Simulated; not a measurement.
# From PBE to G0W0: WS2 (layers cut from the bulk crystal), part 2 of 2

How far does one-shot GW move the PBE gap of WS2 (layers cut from the bulk crystal)?

PBE, then G0W0 on it, plane waves, PAW. Known limits of the many-body steps: not at the basis limit; coarse mesh for a sheet; no spin-orbit coupling.

So far. Step 2 (The PBE band structure): The gap is indirect, with the least direct gap 0.72 eV higher.

## (3) The quasiparticle correction

G0W0 replaces the xc potential by the self-energy, built once from these orbitals. Only a window of levels is corrected, while the sums run over the empty bands that the input names. This step takes PAW set soft_1 files.

This step: G0W0 on PBE, plane waves, PAW; PAW set soft_1.

Input file input.yaml:

```yaml
crystal:
  lattice:
    - [3.1561069924, 0.0, 0.0]
    - [-1.5780534962, 2.7332688324, 0.0]
    - [0.0, 0.0, 53.8]
  atoms:
    - { symbol: S, position: [0.6666666667, 0.3333333333, 0.3577893293] }
    - { symbol: W, position: [0.3333333333, 0.6666666667, 0.3870972833] }
    - { symbol: S, position: [0.6666666667, 0.3333333333, 0.4163693837] }
    - { symbol: S, position: [0.3333333333, 0.6666666667, 0.4707397701] }
    - { symbol: W, position: [0.6666666667, 0.3333333333, 0.5] }
    - { symbol: S, position: [0.3333333333, 0.6666666667, 0.5292602299] }
    - { symbol: S, position: [0.6666666667, 0.3333333333, 0.5836306163] }
    - { symbol: W, position: [0.3333333333, 0.6666666667, 0.6129027167] }
    - { symbol: S, position: [0.6666666667, 0.3333333333, 0.6422106707] }
  periodic: [true, true, false]
kpoints:
  mp_grid: { grid: [9, 9, 1] }
hamiltonian:
  xc: pbe
  pseudopotentials: { kind: paw, paw: { folder: soft_1 } }
scf:
  occupations: { method: fixed }
  convergence: { dr2_threshold: 1.0e-10 }
gw:
  n_empty_bands: 617
  ecut_chi: 70.0
  qp_bands: [v3, c3]
  qp_kpoints: band_edges
  screening: { model: contour_deformation }
```

Started as:

```bash
$ dft run input.yaml --threads 2 --pin off --max-ram 73728MiB --backend cuda --events-out ev --progress --plain --runs-dir out --devices 1 --max-vram 13GiB
```

Numbers of over 12 decimals in the logs are rounded to 6 here.

Log:

```text
GPUs: using 1 of 1 available (devices: 1).
[...]
GPU FFT provider: cuFFT
GPU libraries: cuBLAS 13.8.2, cuFFT 12.4.0, cuSOLVER 12.3.4
Crystal: 9 atoms, lattice volume = 464.105 Å³
Basis set: ecut = 420 eV, 8963 PW (Γ)
Bands: 48, of which v1, the nominal top of the filled ones, is band 39 counted from 1 (38 counted from 0)
Symmetry: 12 space group operations
[...]
k-points: 12 of 81 (time reversal used)
[...]
GPU buffer pool allocated for 207360 grid points (all kernels)
[...]
SCF iter   1: F=—  HF=-36578.630097 eV  |F-HF|=—  |Δ(HF+E_count)|=         —  Δρ=2.75e-2  dr2=3.92e0  ethr=3.10e-3  ⟨swp⟩=7.2  Hψ=3428  notcnv=0  defer=60
[...]
SCF iter  14: F=-36577.432149 eV  HF=-36577.432149 eV  |F-HF|=3.49e-10  |Δ(HF+E_count)|=  2.04e-10  Δρ=7.76e-8  dr2=4.78e-11  ethr=1.00e-12  ⟨swp⟩=20.2  Hψ=3243  notcnv=0
SCF 1 converged in 14 iterations: F = -36577.432149 eV  dr2 = 4.78e-11
[...]
NSCF: frozen V_eff on 12 k-points
the band table was solved once the SCF had ended and its energy, with any forces and stress, was formed, with the checks that follow a solve (3179 applications of the Hamiltonian). They found nothing against the state; the energy, forces and stress were not computed again (output.eigenvalues in the input reference)
[...]
G₀W₀ screening: q 1/12
[... further progress lines ...]
[...]
SCF converged after 14 iterations
Free energy (F): -36577.432149 eV
[...]
Internal energy: -36577.432149 eV  (E = F + TS)
E sigma→0 (E₀):  -36577.432149 eV
Fermi energy:    -5.130418 eV
[...]
--- Band table (eV; the first three rows and the last of 12) ---
  k-point 0: bands = [... 35 lower, -7.0346, -6.1012, -5.4979, -5.1304, -2.7770, -2.7770, -2.7694, -2.7694, ... 5 higher]
  k-point 1: bands = [... 35 lower, -6.7099, -6.1257, -5.7060, -5.5001, -3.0871, -3.0223, -2.9250, -2.9028, ... 5 higher]
  k-point 2: bands = [... 35 lower, -6.9589, -6.4734, -6.3942, -6.3840, -3.6278, -3.3637, -3.1827, -3.0784, ... 5 higher]
  k-point 11: bands = [... 35 lower, -8.0278, -5.7923, -5.7023, -5.6202, -3.7674, -3.7546, -3.7545, -2.9148, ... 5 higher]
--- G₀W₀: contour deformation, 7 samples at zero and on the imaginary axis and 2 off it, 81 q-points, 617 empty bands' worth ---
  eigenvalues of the whole cell's RPA ε∞ on this k-mesh (on a slab, of 1 + 4πα/V) = 1.2823, 5.3808, 5.3808; static W/v taken at q = 0 is 0.326861
  gw.qp_kpoints: band_edges: 9 of 12 stored k-points solved, in 1 pass; an edge of the gap read off the rows below is read off those points alone
    valence top: of the k-points left out ik 8 came nearest to being solved in a further pass, in band 39 (counted from 1, as in the quasiparticle table): it holds the edge there only if its correction is more favourable than any solved in that band by at least 1.062 eV; those differ by 0.108 eV
    conduction bottom: of the k-points left out ik 3 came nearest to being solved in a further pass, in band 40 (counted from 1, as in the quasiparticle table): it holds the edge there only if its correction is more favourable than any solved in that band by at least 0.562 eV; those differ by 0.165 eV
    ik  band        ε_KS         Σx   Σc(E_QP)       V_xc       Z   E_QP_lin       E_QP  E_QP is
     0    37     -6.1012   -18.2685     1.1130   -17.0164  0.7473    -6.2406    -6.2403  root
     0    38     -5.4979   -18.8917     0.9766   -17.8347  0.7520    -5.5783    -5.5782  root
     0    39     -5.1304   -19.3087     0.7069   -18.5921  0.7543    -5.1402    -5.1402  root
     0    40     -2.7770   -13.7656    -3.9626   -18.3596  0.7537    -2.1376    -2.1457  root
     0    41     -2.7770   -13.7656    -3.9626   -18.3596  0.7537    -2.1376    -2.1457  root
     0    42     -2.7694   -13.7933    -3.8951   -18.3227  0.7489    -2.1263    -2.1351  root
     1    37     -6.1257   -18.5693     1.1494   -17.2951  0.7470    -6.2507    -6.2505  root
     1    38     -5.7060   -19.0434     1.0869   -17.8744  0.7504    -5.7883    -5.7881  root
     1    39     -5.5001   -19.2335     0.8844   -18.3177  0.7529    -5.5314    -5.5314  root
     1    40     -3.0871   -13.5347    -3.7248   -17.8091  0.7476    -2.5310    -2.5374  root
     1    41     -3.0223   -13.4662    -3.7451   -17.7780  0.7462    -2.4484    -2.4556  root
     1    42     -2.9250   -13.6399    -3.8804   -18.1224  0.7496    -2.3149    -2.3230  root
     2    37     -6.4734   -18.9619     1.3127   -17.5425  0.7439    -6.5803    -6.5802  root
     2    38     -6.3942   -19.0560     1.3053   -17.6437  0.7436    -6.5013    -6.5011  root
     2    39     -6.3840   -19.0575     1.2792   -17.6860  0.7461    -6.4763    -6.4761  root
     2    40     -3.6278   -13.2076    -3.6338   -17.3303  0.7573    -3.1347    -3.1389  root
     2    41     -3.3637   -13.3034    -3.7031   -17.5305  0.7523    -2.8342    -2.8397  root
     2    42     -3.1827   -14.3672    -3.7468   -18.6882  0.7474    -2.6017    -2.6085  root
     5    37     -6.2955   -19.0563     1.2546   -17.6969  0.7448    -6.4004    -6.4001  root
     5    38     -6.1521   -19.1923     1.2412   -17.8592  0.7462    -6.2441    -6.2440  root
     5    39     -6.1149   -19.1859     1.1553   -17.9643  0.7486    -6.1813    -6.1812  root
     5    40     -3.6570   -13.2537    -3.5241   -17.2720  0.7571    -3.1585    -3.1628  root
     5    41     -3.4294   -13.3710    -3.6159   -17.5211  0.7528    -2.8897    -2.8952  root
     5    42     -3.1732   -13.6658    -3.7653   -17.9964  0.7508    -2.6013    -2.6080  root
     6    37     -6.6617   -19.3750     1.4637   -17.8147  0.7431    -6.7584    -6.7581  root
     6    38     -6.6186   -19.4095     1.4334   -17.8700  0.7410    -6.7251    -6.7248  root
     6    39     -6.5995   -19.4349     1.4168   -17.9240  0.7431    -6.6937    -6.6935  root
     6    40     -3.8976   -13.3173    -3.5239   -17.3167  0.7605    -3.4184    -3.4221  root
     6    41     -3.6078   -13.5287    -3.6348   -17.6883  0.7550    -3.0779    -3.0830  root
     6    42     -3.3000   -13.9986    -3.8201   -18.3788  0.7511    -2.7335    -2.7399  root
     7    37     -6.5612   -18.8445     1.5026   -17.2000  0.7487    -6.7036    -6.7032  root
     7    38     -6.4944   -18.9894     1.4479   -17.4018  0.7461    -6.6345    -6.6342  root
     7    39     -6.4523   -19.1105     1.4105   -17.5824  0.7482    -6.5700    -6.5698  root
     7    40     -3.4090   -14.1509    -3.8448   -18.5153  0.7541    -2.8842    -2.8894  root
     7    41     -3.1774   -14.3740    -3.9113   -18.8398  0.7482    -2.6163    -2.6230  root
     7    42     -2.9201   -15.0514    -4.0437   -19.6774  0.7435    -2.3296    -2.3379  root
     9    37     -6.4865   -19.2476     1.3016   -17.8604  0.7463    -6.5721    -6.5720  root
     9    38     -6.4594   -19.2913     1.3006   -17.8939  0.7436    -6.5562    -6.5560  root
     9    39     -6.4539   -19.3050     1.3134   -17.9035  0.7454    -6.5421    -6.5419  root
     9    40     -3.7551   -13.4876    -3.5518   -17.5056  0.7607    -3.2854    -3.2890  root
     9    41     -3.4403   -13.5958    -3.6531   -17.7543  0.7554    -2.9301    -2.9349  root
     9    42     -3.0388   -13.9371    -3.7984   -18.2707  0.7499    -2.4972    -2.5036  root
    10    37     -6.1699   -18.5845     0.9711   -17.5167  0.7521    -6.2667    -6.2665  root
    10    38     -6.0766   -18.7826     0.9339   -17.7582  0.7499    -6.1673    -6.1671  root
    10    39     -6.0041   -18.9560     0.9070   -17.9843  0.7523    -6.0689    -6.0688  root
    10    40     -3.3585   -15.5051    -3.7245   -19.7762  0.7499    -2.8060    -2.8118  root
    10    41     -3.2705   -15.6375    -3.7497   -19.9568  0.7463    -2.6943    -2.7009  root
    10    42     -3.1997   -15.8574    -3.7941   -20.2261  0.7467    -2.6183    -2.6252  root
    11    37     -5.7923   -18.5846     0.6446   -17.8705  0.7553    -5.8619    -5.8618  root
    11    38     -5.7023   -18.7623     0.6044   -18.0958  0.7529    -5.7645    -5.7644  root
    11    39     -5.6202   -18.9641     0.5771   -18.3543  0.7547    -5.6529    -5.6529  root
    11    40     -3.7674   -15.8481    -3.5104   -19.9093  0.7571    -3.2118    -3.2166  root
    11    41     -3.7546   -15.8442    -3.4989   -19.9141  0.7530    -3.1780    -3.1836  root
    11    42     -3.7545   -15.8476    -3.4989   -19.9176  0.7530    -3.1778    -3.1834  root
```

The job ended after 1.9 min (1 × NVIDIA H100 80GB HBM3 (shared by 6 runs) with 2 threads of AMD EPYC 7R13 (Zen 3), shared host; peak memory 3.4 GiB; 2.5 min of CPU time).

This step gave:

```
bands summed                                 : 656
plane waves in the screening matrix          : 601
q-points in the mesh                         : 81
G0W0 gap on the mesh                         : 1.718 eV
k of the valence top                         : 0, 0, 0
k of the conduction bottom                   : 0.1111, 0.2222, 0
starting gap on the mesh                     : 1.233 eV
Z at the valence top                         : 0.7543
Z at the conduction bottom                   : 0.7605
least direct G0W0 gap on the computed points : 2.436 eV
```

The gap on the mesh goes from 1.23 eV to 1.72 eV, a correction of +0.49 eV. Between the two edge states, bare exchange in place of the xc potential would open the gap by 4.72 eV, and correlation takes back 4.23 eV. The start differs from the 1.13 eV found before because this mesh misses an edge.

Limits: finite bands, cutoff and mesh; coarse mesh for a sheet; no spin-orbit coupling. v1 is the top filled band, c1 the lowest empty one. The levels before and after the correction (eV, zero at the valence-band top of each column):

```tsv
	conduction bottom	valence top
Kohn-Sham	1.23	0.00
G0W0	1.72	0.00
```

```tsv
	level	occupation	energy (eV)
Kohn-Sham	Γ v3	2	-0.971
Kohn-Sham	Γ v2	2	-0.368
Kohn-Sham	Γ v1	2	0.000
Kohn-Sham	Γ c1-c2	0	2.353
Kohn-Sham	Γ c3	0	2.361
Kohn-Sham	(0.111 0.222 0) v3	2	-1.531
Kohn-Sham	(0.111 0.222 0) v2	2	-1.488
Kohn-Sham	(0.111 0.222 0) v1	2	-1.469
Kohn-Sham	(0.111 0.222 0) c1	0	1.233
Kohn-Sham	(0.111 0.222 0) c2	0	1.523
Kohn-Sham	(0.111 0.222 0) c3	0	1.830
G0W0	Γ v3	2	-1.100
G0W0	Γ v2	2	-0.438
G0W0	Γ v1	2	0.000
G0W0	Γ c1-c2	0	2.994
G0W0	Γ c3	0	3.005
G0W0	(0.111 0.222 0) v3	2	-1.618
G0W0	(0.111 0.222 0) v2	2	-1.585
G0W0	(0.111 0.222 0) v1	2	-1.553
G0W0	(0.111 0.222 0) c1	0	1.718
G0W0	(0.111 0.222 0) c2	0	2.057
G0W0	(0.111 0.222 0) c3	0	2.400
```

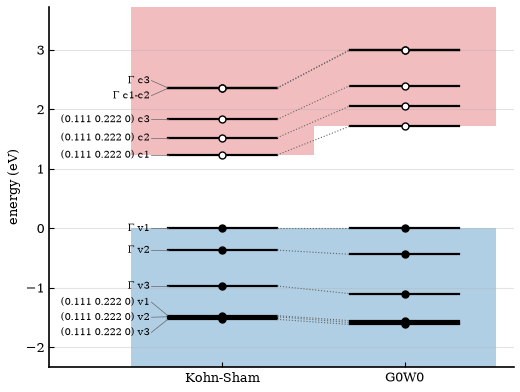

Levels before and after the correction. Shaded: valence and conduction bands. Filled marks are occupied levels, open marks empty ones.

How the two edges are built up, in eV (the quasiparticle level is the starting level plus Σx plus Σc less Vxc):

```tsv
run	edge	start	Σx	Σc	Vxc	Z	QP
G0W0	valence top	-5.13	-19.31	0.71	-18.59	0.75	-5.14
G0W0	conduction bottom	-3.90	-13.32	-3.52	-17.32	0.76	-3.42
```

The mesh misses an edge: the PBE gap is 1.23 eV on it and 1.13 eV over path and its own mesh together. Taking the shift of +0.49 eV as rigid gives 1.62 eV for the zone.

## (4) Spin-orbit coupling

Spin-orbit coupling can split or shift the edges; a non-collinear run measures by how much.

This step: DFT, PBE with spin-orbit coupling, plane waves, PAW; PAW set soft_1.

input.yaml, as its differences from that of step 3:

```diff
@@ -18,13 +18,19 @@
   mp_grid: { grid: [9, 9, 1] }
+  band_path:
+    path:
+      - [0.0, 0.0, 0.0]
+      - [0.5, 0.0, 0.0]
+      - [0.3333333333, 0.3333333333, 0.0]
+      - [0.1666666667, 0.1666666667, 0.0]
+    npoints: 1
 hamiltonian:
   xc: pbe
-  pseudopotentials: { kind: paw, paw: { folder: soft_1 } }
+  pseudopotentials: { kind: paw_fr, paw: { folder: soft_1 } }
 scf:
-  occupations: { method: fixed }
-  convergence: { dr2_threshold: 1.0e-10 }
-gw:
-  n_empty_bands: 617
-  ecut_chi: 70.0
-  qp_bands: [v3, c3]
-  qp_kpoints: band_edges
-  screening: { model: contour_deformation }
+  occupations: { method: fermi_dirac, width: 0.02 }
+  n_extra_bands: 14
+magnetization:
+  noncollinear: true
+  spin_orbit: true
+output:
+  eigenvalues: true
```

Log:

```text
[...]
GPUs: using 1 of 1 available (devices: 1).
[...]
non-collinear run that drives no moment, with spin-orbit: no starting moment large enough to seed its density (crystal.atoms[].spin), no starting occupations that ask for one, no magnetisation constraint and no magnetic field, so the semilocal B_xc is pinned to zero
[...]
GPU FFT provider: cuFFT
GPU libraries: cuBLAS 13.8.2, cuFFT 12.4.0, cuSOLVER 12.3.4
Crystal: 9 atoms, lattice volume = 464.105 Å³
Basis set: ecut = 420 eV, 8963 PW (Γ)
Bands: 92, of which v1, the nominal top of the filled ones, is band 78 counted from 1 (77 counted from 0)
Symmetry: 12 space group operations + 12 with time reversal
[...]
k-points: 12 of 81 (time reversal used)
Projection manifold: j_resolved (fully-relativistic pseudo-atomic orbitals)
[...]
GPU buffer pool allocated for 207360 grid points (all kernels)
[...]
SCF iter   1: F=—  HF=-36652.596745 eV  |F-HF|=—  |Δ(HF+E_count)|=         —  Δρ=2.83e-2  dr2=4.21e0  dr2_m=0.00e0 (ungated)  ethr=3.10e-3  |M|=0.00e0 ∫|m|=0.00e0 μB  |m|>n=0.0e0 m-floor=0.0e0 τ_xc=0.0e0  β_m=0.30  ⟨swp⟩=13.0  Hψ=8736  notcnv=0
[...]
spin=Noncollinear: Resta preconditioning applied to the charge; magnetization (m_x, m_y, m_z) channels mix plain (no charge-response kernel on spin).
SCF iter   2: F=—  HF=-36651.741142 eV  |F-HF|=—  |Δ(HF+E_count)|=   8.56e-1  Δρ=1.68e-2  dr2=1.45e0  dr2_m=0.00e0 (ungated)  ethr=3.10e-3  |M|=0.00e0 ∫|m|=0.00e0 μB  |m|>n=0.0e0 m-floor=0.0e0 τ_xc=0.0e0  β_m=0.46  ⟨swp⟩=3.8  Hψ=2126  notcnv=0  defer=79
[...]
SCF iter  11: F=-36651.308127 eV  HF=-36651.308127 eV  |F-HF|=1.67e-9  |Δ(HF+E_count)|=   3.35e-8  Δρ=1.49e-6  dr2=1.89e-8  dr2_m=0.00e0 (ungated)  ethr=1.28e-10  |M|=0.00e0 ∫|m|=0.00e0 μB  |m|>n=0.0e0 m-floor=0.0e0 τ_xc=0.0e0  ⟨swp⟩=18.6  Hψ=5417  notcnv=0
SCF 1 converged in 11 iterations: F = -36651.308127 eV  dr2 = 1.89e-8
[...]
SCF converged after 11 iterations
Magnetization: |M| = 0.0000 μB,  M = (+0.0000, +0.0000, +0.0000) μB
Absolute magnetization: 0.0000 μB (∫|m|)
  site 0: m = (+0.0000, +0.0000, +0.0000) μB, |m| = 0.0000 μB  (R = 0.99 Å)
  site 1: m = (+0.0000, +0.0000, +0.0000) μB, |m| = 0.0000 μB  (R = 0.99 Å)
  site 2: m = (+0.0000, +0.0000, +0.0000) μB, |m| = 0.0000 μB  (R = 0.99 Å)
  site 3: m = (+0.0000, +0.0000, +0.0000) μB, |m| = 0.0000 μB  (R = 0.99 Å)
  site 4: m = (+0.0000, +0.0000, +0.0000) μB, |m| = 0.0000 μB  (R = 0.99 Å)
  site 5: m = (+0.0000, +0.0000, +0.0000) μB, |m| = 0.0000 μB  (R = 0.99 Å)
  site 6: m = (+0.0000, +0.0000, +0.0000) μB, |m| = 0.0000 μB  (R = 0.99 Å)
  site 7: m = (+0.0000, +0.0000, +0.0000) μB, |m| = 0.0000 μB  (R = 0.99 Å)
  site 8: m = (+0.0000, +0.0000, +0.0000) μB, |m| = 0.0000 μB  (R = 0.99 Å)
Free energy (F): -36651.308127 eV
[...]
Internal energy: -36651.308127 eV  (E = F + TS)
E sigma→0 (E₀):  -36651.308127 eV
Fermi energy:    -4.545713 eV
[...]
--- Band table (eV; the first three rows and the last of 12) ---
  k-point 0: bands = [... 74 lower, -5.4769, -5.4769, -5.1104, -5.1104, -2.8683, -2.8683, -2.8492, -2.8492, ... 10 higher]
  k-point 1: bands = [... 74 lower, -5.6892, -5.6892, -5.4823, -5.4823, -3.1578, -3.1578, -3.1015, -3.1015, ... 10 higher]
  k-point 2: bands = [... 74 lower, -6.3740, -6.3740, -6.3616, -6.3616, -3.6648, -3.6648, -3.4256, -3.4256, ... 10 higher]
  k-point 11: bands = [... 74 lower, -5.9015, -5.4867, -5.4847, -5.4603, -3.8160, -3.8024, -3.7963, -3.7727, ... 10 higher]
```

It took 10 s on 1 × NVIDIA H100 80GB HBM3 (shared by 6 runs) with 2 threads; peak memory 1.1 GiB; 11 s of CPU time.

Numbers from this step:

* gap: 1.076 eV
* valence top at: Γ
* conduction bottom at: k = (0.167, 0.167, 0.000)
* least direct gap: 1.644 eV
* cell height: 53.8 Å
* thickness between outer atoms: 15.30 Å
* ionisation potential (top face): 5.110 eV
* electron affinity (top face): 4.034 eV

The gap stands −0.05 eV against PBE.

With spin-orbit coupling the PBE gap goes from 1.131 eV to 1.076 eV, a change of −0.055 eV, read at the same corners and edge points and on the mesh. Added to the G0W0 gap, 1.616 eV (1.718 eV on the mesh, less 0.102 eV for edges off it), it gives 1.561 eV.

## (5) What came out

```json
{
  "PBE gap": "1.13 eV, indirect",
  "G0W0 gap on the mesh": "1.72 eV, from k = Γ to k = (0.111, 0.222, 0.000)",
  "G0W0 gap over the zone (rigid shift)": "1.62 eV",
  "with the spin-orbit change": "1.56 eV",
  "GW settings": "9×9×1 mesh, 617 empty bands, screening to 70 eV, PAW set soft_1 files",
  "known limits": "not at the basis limit; coarse mesh for a sheet"
}
```

**Reading.** The correction moves the gap on the mesh from 1.23 eV to 1.72 eV (+0.49 eV): the valence edge shifts by −0.01 eV and the conduction edge by +0.48 eV on the run's own scale; in a sheet such absolute shifts are far from their band limit. Z is 0.75 and 0.76 at the edges, as usual for well-defined quasiparticles. The GW step took 1.9 min, about 17 times the 7 s of the PBE step. The run is at finite bands, cutoff and mesh; with a second rung (285 bands and 38 eV gave 1.67 eV, 656 bands and 70 eV 1.72 eV), a line in one over the bands estimates the limit at 1.76 eV on this mesh. The mesh in the plane is coarse for a sheet; gap and any exciton binding can still move on denser ones.

[Paths, hosts, dates, memory and timing lines, banners, echoed tables and standing remarks are left out of the program output.]

[Logs are printed without paths, hosts, clocks, repeated set-up lines and the standing remarks that a program may print on its own settings, such as how far it seeks lower states.]

[Runs of the session that timed out or met a known fault of the program may be left out.]

[Cells called generated may have been cut or substituted from an entry of the Crystallography Open Database or the Materials Project.]

[Hosts, paths, dates, database ids (printed as entryN), source tags and the programs' standing remarks are cut or masked in the printed files.]
